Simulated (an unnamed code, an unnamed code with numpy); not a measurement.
## MgI2: Seebeck coefficient, 900 K against p-type doping, fitted and tested on a withheld row

The database entry behind the starting cell has ideal inner coordinates that were not refined, so it need not match the best structure at ambient conditions.

System: MgI2, 1 Mg and 2 I in the cell, space group P-3m1. Cell as run: a = 4.140, b = 4.140, c = 6.880 Å, angles 90.0, 90.0, 120.0°, 3 atoms. From the study “Band extrema and thermoelectric coefficients of MgI2”.

Method: DFT LDA, scalar-relativistic, plane waves, PAW; PAW set soft_1 (unnamed code). Settings shared by all rows: cutoff 420 eV, Gaussian occupations. Semilocal functionals usually give gaps that are too small, and light masses that are too light along with them. Spin–orbit coupling is left out, which can shift and split bands of the heavier elements. If the crystal is layered, the relaxed spacing and all that follows from it lack the dispersion forces that bind the layers.

Boltzmann transport in rigid bands with a constant relaxation time, without phonon drag. Mean of the diagonal.

The table, with one value held back:

| p-type doping (cm⁻³) | Seebeck coefficient, 900 K (μV/K) |
| --- | --- |
| 1.000e17 | 1011.6 |
| 1.000e18 | 813.2 |
| 3.000e18 | 718.6 |
| 1.000e19 | 614.9 |
| 3.000e19 | ? |
| 1.000e20 | 417.7 |
| 3.000e20 | 325.4 |
| 1.000e21 | 228.7 |

Q: Choose a law, fit it, and give the withheld Seebeck coefficient, 900 K (p-type doping = 3.000e19 cm⁻³).

**Law.** For a non-degenerate semiconductor the Seebeck coefficient moves by (k/e) ln 10 = 198 μV/K for each decade of carriers, a straight line in log10 n. Only rows with |S| over 200 μV/K (a picked bound, near the onset of degeneracy) and past any maximum of |S| are used. In symbols, S = c0 + c1 log10 n, with Seebeck coefficient, 900 K in μV/K.

**Fit.** Least squares on 7 rows: the means are 19.1363 for log10 n and 590.014 for the value; the sums about the means are Sxx = 12.325 and Sxy = -2419.39. So c1 = Sxy/Sxx = -196.298 and c0 = 590.014 − c1 × 19.1363 = 4346.44.

| p-type doping (cm⁻³) | log10 n | computed | fit | computed − fit |
| --- | --- | --- | --- | --- |
| 1.000e17 | 17 | 1011.6 | 1009.37 | 2.23 |
| 1.000e18 | 18 | 813.2 | 813.08 | 0.12 |
| 3.000e18 | 18.477 | 718.6 | 719.44 | -0.84 |
| 1.000e19 | 19 | 614.9 | 616.78 | -1.88 |
| 1.000e20 | 20 | 417.7 | 420.48 | -2.78 |
| 3.000e20 | 20.477 | 325.4 | 326.85 | -1.45 |
| 1.000e21 | 21 | 228.7 | 224.18 | 4.52 |

The slope is -196 μV/K a decade, 99 % of the non-degenerate 198.

**Prediction.** At p-type doping = 3.000e19 cm⁻³, log10 n = 19.477, so the law predicts 523.14 μV/K. The computed value is 520.5 μV/K, 2.64 below the prediction (0.5 % of it). The row lies between fitted rows, so this is an interpolation. The miss is about equal to the rms residual of the fit, 2.37.

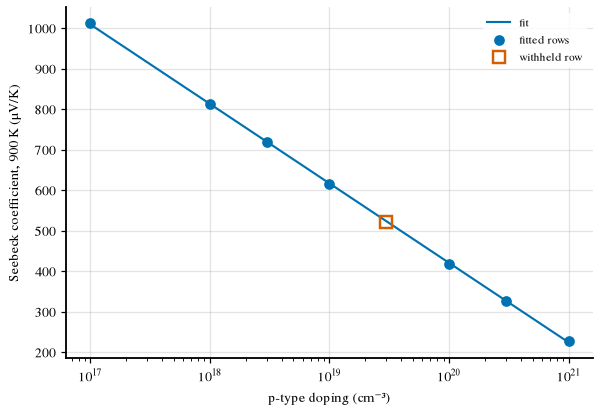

The rows, the fitted law and the withheld row.

Wall times in the study that this comes from, which may hold more runs than are used here (unnamed code, LDA, MgI2, 3 atoms, k-mesh 6×6×4, cutoff 420 eV), all on 4 threads of Arm Neoverse V2, shared host:

| run | dense mesh | runs | wall time |
| --- | --- | --- | --- |
| SCF | – | 1 | 0.87 s |
| relaxation of atoms | – | 1 | 4.4 s |
| SCF, dense-mesh levels and bands, from a saved state | 12×12×6 | 1 | 3.9 s |
| SCF and states at listed k-points, from a saved state | – | 3 | 1.3 to 5.3 s each |

Each time is that of one step. Some steps read the files of earlier runs, which need not all be listed here.

[Hosts, paths, dates, database ids (printed as entryN), source tags and the programs' standing remarks are cut or masked in the printed files.]
